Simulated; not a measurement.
# SiO2 (Stishovite, P4_2/mnm): from the cell to its phonons, part 2 of 3

Task: relax SiO2 (Stishovite, P4_2/mnm), then find its harmonic phonons.

DFT LDA, scalar-relativistic, plane waves, PAW; PAW set soft_1.

So far. Step 3 (Tight relaxation): The largest force component left is 0.074 meV/Å and the pressure is -0.003 GPa, within the tolerances set. The cell now holds 7.66 Å³/atom. The relaxed cell has a = 4.155, c = 2.661 Å (conventional setting).

## 4. Modes at Γ

The zone centre comes first: it holds the modes that light can see, as far as symmetry allows. No field response is asked.

input.yaml

```yaml
crystal:
  lattice:
    - [4.1549487316, 0.0, 0.0]
    - [0.0, 4.1549487316, 0.0]
    - [0.0, 0.0, 2.6613598964]
  atoms:
    - { symbol: Si, position: [0.0, 0.0, 0.0] }
    - { symbol: Si, position: [0.5, 0.5, 0.5] }
    - { symbol: O, position: [0.3055705743, 0.3055705743, 0.0] }
    - { symbol: O, position: [0.1944294257, 0.8055705743, 0.5] }
    - { symbol: O, position: [0.6944294257, 0.6944294257, 0.0] }
    - { symbol: O, position: [0.8055705743, 0.1944294257, 0.5] }
kpoints:
  mp_grid: { grid: [6, 6, 8] }
hamiltonian:
  xc: lda
  pseudopotentials: { kind: paw, paw: { folder: soft_1 }, xc_functional: pbe }
scf:
  occupations: { method: fixed }
output:
  eigenvalues: true
phonons:
  method: dfpt
```

Run with:

```sh
$ dft run input.yaml --threads 4 --pin off --max-ram 15360MiB --backend cpu --events-out ev --progress --plain --runs-dir out
```

Numbers of over 12 decimals in the logs are rounded to 6 here.

What it wrote:

```text
zone centre: on kpoints.mp_grid the ground state, and the responses unless they are solved on pairs of k-points, stand on 100 of the mesh's 288 k-points, reduced under 2 symmetry operations, with k and −k counted as one. Each operation leaves every solved displacement unchanged or reverses it
[...]
Crystal: 6 atoms, lattice volume = 45.945 Å³
Basis set: ecut = 420 eV, 913 PW (Γ), exchange–correlation on 60×60×36 points (8 copies of the dense FFT grid, shifted against one another)
Bands: 22, of which v1, the nominal top of the filled ones, is band 16 counted from 1 (15 counted from 0)
Symmetry: 16 space group operations
k-points: 100 of 288 (irreducible under 2 space group operations, time reversal used)
[...]
SCF iter   1: F=—  HF=-3447.547177 eV  |F-HF|=—  |Δ(HF+E_count)|=         —  Δρ=1.40e-1  dr2=7.15e0  ethr=3.10e-3  ⟨swp⟩=4.2  Hψ=9928  notcnv=0  defer=388
[...]
SCF iter   9: F=-3445.450970 eV  HF=-3445.450970 eV  |F-HF|=2.27e-12  |Δ(HF+E_count)|=  3.96e-11  Δρ=1.22e-7  dr2=2.78e-12  ethr=1.00e-12  ⟨swp⟩=12.8  Hψ=14597  notcnv=0
SCF 1 converged in 9 iterations: F = -3445.450970 eV  dr2 = 2.78e-12
[...]
DFPT response loops at Γ: preconditioner auto → none (the input reference at scf.mixing.eps_inf says where Resta's filter doesn't serve); β = 0.50; Broyden in place of MSR1
SCF converged after 9 iterations
Free energy (F): -3445.450970 eV
[...]
Internal energy: -3445.450970 eV  (E = F + TS)
E sigma→0 (E₀):  -3445.450970 eV
Fermi energy:    10.471776 eV
[...]
--- Band table (eV; the first three rows and the last of 100) ---
  k-point 0: bands = [... 12 lower, 7.9148, 9.5627, 9.5627, 10.4718, 16.2876, 16.9495, 18.8657, 18.8657, ... 2 higher]
  k-point 1: bands = [... 12 lower, 7.2201, 9.4050, 9.4050, 10.2699, 16.9884, 18.0664, 19.7597, 19.7597, ... 2 higher]
  k-point 2: bands = [... 12 lower, 6.0503, 8.9100, 8.9100, 9.6298, 18.0512, 20.2207, 20.4667, 21.6495, ... 2 higher]
  k-point 99: bands = [... 12 lower, 8.6735, 8.6735, 8.8679, 8.8679, 17.6709, 17.6709, 21.3595, 21.3595, ... 2 higher]
--- Phonons (Γ-DFPT): 4 representative perturbations + reference, on 100 of 288 k-points (Σ response iterations 12) ---
  k mesh reduced under 2 symmetry operations, with k and −k counted as one. Each operation leaves every solved displacement unchanged or reverses it
  ASR residual: 2.800e-5 → 0.000e0 eV/Å²; symmetrization residual: 9.300e-7 eV/Å²
  ASR residual per site (eV/Å²): 1.24e-5 1.24e-5 2.80e-5 2.80e-5 2.80e-5 2.80e-5
  Γ frequencies (cm⁻¹): 0.00 0.00 0.00 218.46 383.64 465.65 465.65 583.82 583.82 585.80 585.80 589.06 658.14 753.34 757.83 822.84 822.84 947.16
  non-analytic LO–TO correction: not included (Born effective charges unavailable; polar crystals: no LO–TO splitting at Γ)
```

Wall time 9.7 s (4 threads of Arm Neoverse V2, shared host); peak memory 0.59 GiB.

In the SCF lines HF is the Harris–Foulkes energy and dr2 the Hartree energy of the density residual, in eV; the loop may stop once dr2 is under the threshold and the program's other checks hold. Hψ counts applications of the Hamiltonian.

This step gave:

| Property | Result |
| --- | --- |
| sum-rule residual before enforcement | 2.80e-5 eV/Å² |
| point group | 4/mmm |
| highest optical mode at the zone centre (no LO-TO term) | 947.2 cm⁻¹ |
| lowest optical zone-centre mode | 218.5 cm⁻¹ |

Without the LO-TO term. Patterns of degenerate modes are one choice out of their space. The modes at Γ (shares of kinetic energy by element, %):

| mode | frequency (cm⁻¹) | symmetry | Si % | O % |
| --- | --- | --- | --- | --- |
| 1 | 0.0 | acoustic | 47 | 53 |
| 2 | 0.0 | acoustic | 47 | 53 |
| 3 | 0.0 | acoustic | 47 | 53 |
| 4 | 218.5 | B1g | 0 | 100 |
| 5 | 383.6 | B1u | 81 | 19 |
| 6 | 465.6 | Eu | 43 | 57 |
| 7 | 465.6 | Eu | 43 | 57 |
| 8 | 583.8 | Eg | 0 | 100 |
| 9 | 583.8 | Eg | 0 | 100 |
| 10 | 585.8 | Eu | 63 | 37 |
| 11 | 585.8 | Eu | 63 | 37 |
| 12 | 589.1 | A2g | 0 | 100 |
| 13 | 658.1 | A2u | 53 | 47 |
| 14 | 753.3 | A1g | 0 | 100 |
| 15 | 757.8 | B1u | 19 | 81 |
| 16 | 822.8 | Eu | 47 | 53 |
| 17 | 822.8 | Eu | 47 | 53 |
| 18 | 947.2 | B2g | 0 | 100 |

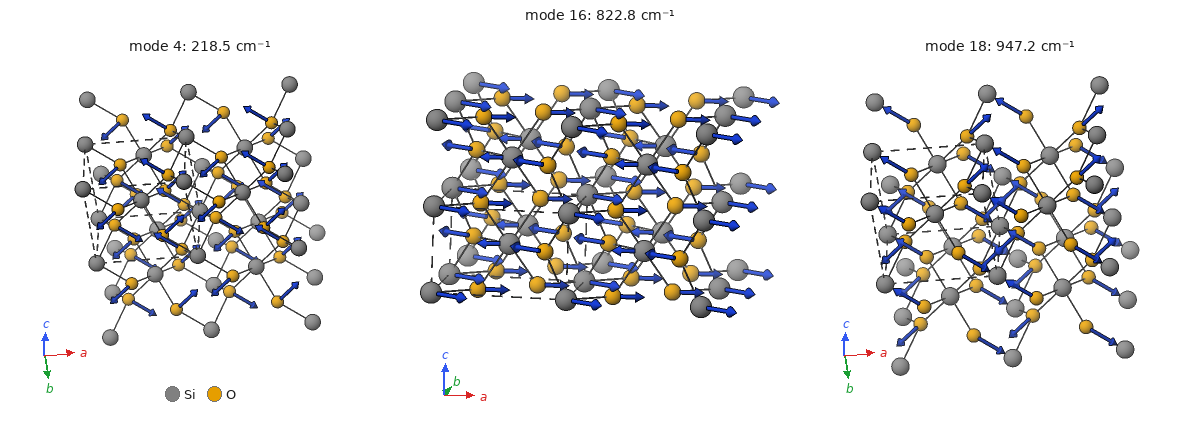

Displacement patterns of modes 4, 16 and 18 at Γ; arrows are exaggerated. 2×2×2 cells are drawn. Some periodic images of atoms are drawn too.

Before it was imposed, the acoustic sum rule was missed by 2.8e-5 eV/Å². Small misses are needed for a sound result but don't prove that mesh and cutoff are converged. The lowest optical mode is real, 218 cm⁻¹.

## 5. Phonons on a q mesh

Stability and thermal properties need the whole zone. Linear response on a 2×2×4 q mesh gives force constants as far as a supercell of that size would.

input.yaml: that of step 4 with these lines changed.

```diff
@@ -23 +23,9 @@
   method: dfpt
+  qmesh: [2, 2, 4]
+  temperatures: { t_max: 1000, t_step: 50 }
+  qpath:
+    path:
+      - [[0.0, 0.0, 0.0], [0.0, 0.5, 0.0], [0.5, 0.5, 0.0], [0.0, 0.0, 0.0], [0.0, 0.0, 0.5], [0.0, 0.5, 0.5], [0.5, 0.5, 0.5], [0.0, 0.0, 0.5]]
+      - [[0.0, 0.5, 0.0], [0.0, 0.5, 0.5]]
+      - [[0.5, 0.5, 0.0], [0.5, 0.5, 0.5]]
+    npoints: 10
```

What it wrote:

```text
Warning: phonons: the dynamical matrix that this run interpolates holds no multipole term above the dipole-dipole one, and a site of this crystal is no centre of inversion, so its interpolated transverse optical and acoustic branches and sound speeds can stay off near Gamma, and the density of states and the thermodynamics with them. What a run solves at a wave vector of phonons.qpoints, Gamma apart, where the deck admits one, is free of this, and under fd what a larger phonons.supercell samples
[...]
Crystal: 6 atoms, lattice volume = 45.945 Å³
Basis set: ecut = 420 eV, 913 PW (Γ), exchange–correlation on 60×60×36 points (8 copies of the dense FFT grid, shifted against one another)
Bands: 22, of which v1, the nominal top of the filled ones, is band 16 counted from 1 (15 counted from 0)
Symmetry: 16 space group operations
k-points: 50 of 288
[...]
SCF iter   1: F=—  HF=-3447.547178 eV  |F-HF|=—  |Δ(HF+E_count)|=         —  Δρ=1.40e-1  dr2=7.15e0  ethr=3.10e-3  ⟨swp⟩=4.3  Hψ=4966  notcnv=0  defer=194
[...]
SCF iter   9: F=-3445.450970 eV  HF=-3445.450970 eV  |F-HF|=1.82e-12  |Δ(HF+E_count)|=  3.14e-11  Δρ=1.22e-7  dr2=2.78e-12  ethr=1.00e-12  ⟨swp⟩=12.8  Hψ=7242  notcnv=0
SCF 1 converged in 9 iterations: F = -3445.450970 eV  dr2 = 2.78e-12
[...]
k-points: 104 of 288 (irreducible under 2 space group operations, time reversal used)
[...]
SCF iter   1: F=—  HF=-3445.450970 eV  |F-HF|=—  |Δ(HF+E_count)|=         —  Δρ=3.32e-7  dr2=5.18e-11  ethr=7.12e-8  ⟨swp⟩=3.1  Hψ=17032  notcnv=0  defer=416
eigensolver tolerance schedule: the retry pair's looser diagonalisation over-reported the residual by 439428.37 of it (diagonalisation noise at an unbounded share of the residual, at the tolerance the schedule requests for it); recorded, not acted on — ethr = c·dr2/N_el stays at c = 1.0e-1
[...]
SCF iter   2: F=—  HF=-3445.450970 eV  |F-HF|=—  |Δ(HF+E_count)|=   2.11e-7  Δρ=2.61e-7  dr2=2.51e-11  ethr=1.00e-12  ⟨swp⟩=10.9  Hψ=12555  notcnv=0
SCF iter   3: F=-3445.450970 eV  HF=-3445.450970 eV  |F-HF|=4.09e-12  |Δ(HF+E_count)|=  7.73e-12  Δρ=1.42e-7  dr2=7.19e-12  ethr=1.00e-12  ⟨swp⟩=1.0  Hψ=4814  notcnv=0
SCF 2 converged in 3 iterations: F = -3445.450970 eV  dr2 = 7.19e-12
[...]
NSCF: frozen V_eff on 50 k-points
[...]
DFPT response loops at q = (0, -0.5, 0) (fractional): preconditioner auto → Resta (q_TF=auto, 2.569 Å⁻¹)  ε∞=3.2 (no band partly filled); β = 1.00, the filter's whole step (`scf.mixing.beta` (0.50) is not read by the response loops at its default; to damp them type it under 1.00, their step now; it binds the ground state too); Broyden in place of MSR1
[...]
SCF converged after 9 iterations
Free energy (F): -3445.450970 eV
[...]
Internal energy: -3445.450970 eV  (E = F + TS)
E sigma→0 (E₀):  -3445.450970 eV
Fermi energy:    10.471776 eV
[...]
--- Band table (eV; the first three rows and the last of 50) ---
  k-point 0: bands = [... 12 lower, 7.9148, 9.5627, 9.5627, 10.4718, 16.2876, 16.9495, 18.8657, 18.8657, ... 2 higher]
  k-point 1: bands = [... 12 lower, 7.2201, 9.4050, 9.4050, 10.2699, 16.9884, 18.0664, 19.7597, 19.7597, ... 2 higher]
  k-point 2: bands = [... 12 lower, 6.0503, 8.9100, 8.9100, 9.6298, 18.0512, 20.2207, 20.4667, 21.6495, ... 2 higher]
  k-point 49: bands = [... 12 lower, 8.6735, 8.6735, 8.8679, 8.8679, 17.6709, 17.6709, 21.3595, 21.3595, ... 2 higher]
--- Phonons (Γ-DFPT): 4 representative perturbations + reference (Σ response iterations 12) ---
  ASR residual: 2.804e-5 → 0.000e0 eV/Å²; symmetrization residual: 9.077e-7 eV/Å²
  ASR residual per site (eV/Å²): 1.23e-5 1.23e-5 2.80e-5 2.80e-5 2.80e-5 2.80e-5
[...]
Unit cell's response to a homogeneous field, on a k mesh of 6×6×8: 2 representative field directions (Σ response iterations 14)
  ε∞ (high-frequency dielectric tensor):
        3.374645    -0.000000     0.000000
       -0.000000     3.374645     0.000000
        0.000000     0.000000     3.551122
  ε⁰ (static dielectric tensor): not given — the deck does not say what the cell's rigid motions are, and on a molecule in a box or a wire the rigid rotations would enter the sum over the modes at Γ. For a crystal or a slab, whose only rigid motions are the translations, set phonons.rigid_motions: translations.
  Born effective charges Z* (e; rows j = field, columns β = displacement):
    site 0:
         3.80955    0.35911    0.00000
         0.35911    3.80955    0.00000
         0.00000    0.00000    4.07164
    site 1:
         3.80955   -0.35911    0.00000
        -0.35911    3.80955    0.00000
         0.00000    0.00000    4.07164
    site 2:
        -1.90478   -0.57542    0.00000
        -0.57542   -1.90478    0.00000
         0.00000    0.00000   -2.03582
    site 3:
        -1.90478    0.57542    0.00000
         0.57542   -1.90478    0.00000
         0.00000    0.00000   -2.03582
    site 4:
        -1.90478   -0.57542    0.00000
        -0.57542   -1.90478    0.00000
         0.00000    0.00000   -2.03582
    site 5:
        -1.90478    0.57542    0.00000
         0.57542   -1.90478    0.00000
         0.00000    0.00000   -2.03582
  Z* charge neutrality: 5.591e-5 e pre-enforcement
  k-mesh period / interband length: 21.3 Å / 1.14 Å = 18.71 at k = (0.0000, 0.0000, 0.0000), direct gap 5.816 eV — 14 or more, which is no proof of convergence
  optical modes at Γ without the LO–TO term, one row a degenerate level:
      ω (cm⁻¹)  modes    IR ((D/Å)²/amu)
        218.46      1             0.0000
        383.64      1             0.0000
        465.65      2            56.8225
        583.82      2             0.0000
        585.80      2            11.2082
        589.06      1             0.0000
        658.14      1            51.1429
        753.34      1             0.0000
        757.83      1             0.0000
        822.84      2            25.7543
        947.16      1             0.0000
  optical modes at Γ + LO–TO along q̂ = [1.0000, 0.0000, 0.0000]:
      ω (cm⁻¹)  modes    IR ((D/Å)²/amu)
        218.46      1             0.0000
        383.64      1             0.0000
        465.65      1            28.4113
        559.61      1             0.5630
        583.82      2             0.0000
        585.80      1             5.6041
        589.06      1             0.0000
        658.14      1            51.1429
[...]
optical modes at Γ + LO–TO along q̂ = [0.0000, 1.0000, 0.0000]:
      ω (cm⁻¹)  modes    IR ((D/Å)²/amu)
[...]
1038.42      1            41.0825
  optical modes at Γ + LO–TO along q̂ = [0.0000, 0.0000, 1.0000]:
      ω (cm⁻¹)  modes    IR ((D/Å)²/amu)
        218.46      1             0.0000
        383.64      1             0.0000
        465.65      2            56.8225
        583.82      2             0.0000
        585.80      2            11.2082
        589.06      1             0.0000
        753.34      1             0.0000
        757.83      1             0.0000
        822.84      2            25.7543
        947.16      1             0.0000
       1049.63      1            51.1429
--- Phonons (arbitrary-q DFPT): 9 irreducible q on the 2×2×4 mesh ---
  q = [0.0000, 0.0000, 0.0000] (star 1, of the zone-centre solve; hermiticity 5.59e-8, symmetrization 1.15e-14): -0.00 -0.00 0.00 218.46 383.64 465.65 465.65 583.82 583.82 585.80 585.80 589.06 658.14 753.34 757.83 822.84 822.84 947.16
  q = [0.0000, 0.0000, 0.2500] (star 2, 4 solved perturbations in 528 linear systems a pass and spin channel, the states on 160 of 288 k-point pairs; hermiticity 2.62e-8, symmetrization 1.89e-14): 229.93 229.93 311.21 385.05 448.86 448.86 533.94 533.94 556.06 573.79 665.54 665.54 733.20 733.20 759.49 780.44 923.53 1008.79
[...]
q = [0.0000, -0.5000, 0.0000] (star 2, 6 solved perturbations on 100 of 288 k-point pairs; hermiticity 5.09e-8, symmetrization 4.63e-15): 271.84 271.84 276.63 276.63 396.91 396.91 500.80 500.80 585.90 585.90 592.06 592.06 710.59 710.59 807.17 807.17 995.26 995.26
[...]
sum rule: each row above includes the acoustic sum rule's correction from the zone centre's row sums; it moved no ω² by more than (0.71 cm⁻¹)²
  mesh force constants: q→R imaginary residual 4.61e-18; ASR residual 2.804e-5 → 0.000e0 eV/Å²; symmetrization residual 3.197e-14 eV/Å²
  interpolated dispersion: 94 rows × 18 modes
  density of states and harmonic sums: on the 16×16×24 q-mesh, interpolated from the force constants of a 2×2×4 supercell (with the dipole–dipole term)
  largest difference from the sums on the solved wave vectors: F 2.64e-2 eV, S 4.31e-5 and C_V 1.56e-5 eV/K
  zero-point energy: 0.650355 eV/cell   skipped modes (ω ≤ 0): 3   left out of the sums: 2.71e-5 of the cell's modes: C_V's classical limit lies that fraction below 3 k_B per atom; for a crystal, a wire or a layer, F and S can be off by more, and a phonons.interpolated_qmesh denser along its periods is the remedy for the sampling
```

Run time: 1.7 min. Hardware: 4 threads; peak memory 0.7 GiB; 6.6 min of CPU time.

Numbers from this step:

```
lowest frequency on the path                            : 0 cm⁻¹
highest frequency on the path or at a solved wavevector : 1050 cm⁻¹
mean frequency                                          : 582.8 cm⁻¹
Debye temperature (second moment)                       : 1150 K
logarithmic mean frequency                              : 541.4 cm⁻¹
lowest mode on the q mesh (acoustic modes at Γ apart)   : 218.5 cm⁻¹
zero-point energy per atom                              : 108.4 meV
heat capacity at 300 K                                  : 13.80 J/(mol atoms K)
vibrational entropy at 300 K                            : 8.226 J/(mol atoms K)
```

Frequencies (cm⁻¹) solved at each irreducible wavevector; negative means imaginary. Frequencies by wavevector, by row:

| q in reciprocal lattice units | star | mode 1 | mode 2 | mode 3 | mode 4 | mode 16 | mode 17 | mode 18 |
| --- | --- | --- | --- | --- | --- | --- | --- | --- |
| 0 0 0 | 1 | 0 | 0 | 0 | 218.5 | 822.8 | 822.8 | 947.2 |
| 0 0 0.25 | 2 | 229.9 | 229.9 | 311.2 | 385.1 | 780.4 | 923.5 | 1009 |
| 0 0 -0.5 | 1 | 400.6 | 400.6 | 410.2 | 410.2 | 825.5 | 887.9 | 887.9 |
| 0 -0.5 0 | 2 | 271.8 | 271.8 | 276.6 | 276.6 | 807.2 | 995.3 | 995.3 |
| 0 -0.5 0.25 | 4 | 314.6 | 314.6 | 343.1 | 343.1 | 855.6 | 927 | 927 |
| 0 -0.5 -0.5 | 2 | 348.8 | 348.8 | 378.1 | 378.1 | 819.8 | 879.2 | 879.2 |
| -0.5 -0.5 0 | 1 | 242.1 | 242.1 | 302.8 | 302.8 | 873.1 | 910.2 | 910.2 |
| -0.5 -0.5 0.25 | 2 | 293.4 | 293.4 | 364.4 | 364.4 | 760.5 | 925.7 | 925.7 |
| -0.5 -0.5 -0.5 | 1 | 299.2 | 299.2 | 429.1 | 429.1 | 759.8 | 907.5 | 907.5 |

(Part 2 of 3 ends here.)

[Logs are printed without paths, hosts, clocks, repeated set-up lines and the standing remarks that a program may print on its own settings, such as how far it seeks lower states.]

[Hosts, paths, dates, database ids (printed as entryN), source tags and the programs' standing remarks are cut or masked in the printed files.]
